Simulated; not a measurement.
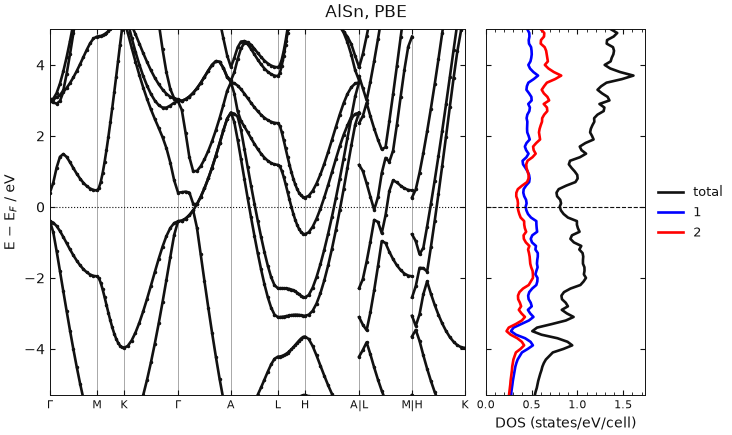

Band structure and density of states. Energies are counted from the Fermi level. The partial curves are projected on Löwdin-orthogonalised atomic shells.

The material is AlSn, space group P-6m2 (No. 187), 2 atoms in the cell.

Computed with an electronic-structure code: DFT PBE, scalar-relativistic, plane waves, PAW, no spin polarisation, 18×18×16 k mesh.

**The numbered curves are projections. Which is which? The candidates: Al, Sn.**

1 is Sn; 2 is Al.

**Is there a gap at the Fermi level?**

A metal: 3 bands cross the Fermi level along this path.

Cost: the PBE single point behind this (2 atoms in its input) took 25 s on one thread of AMD EPYC 9R45 (Zen 5), with a peak memory of 0.62 GiB. The host was shared, so the time is rough. The program was a development build.
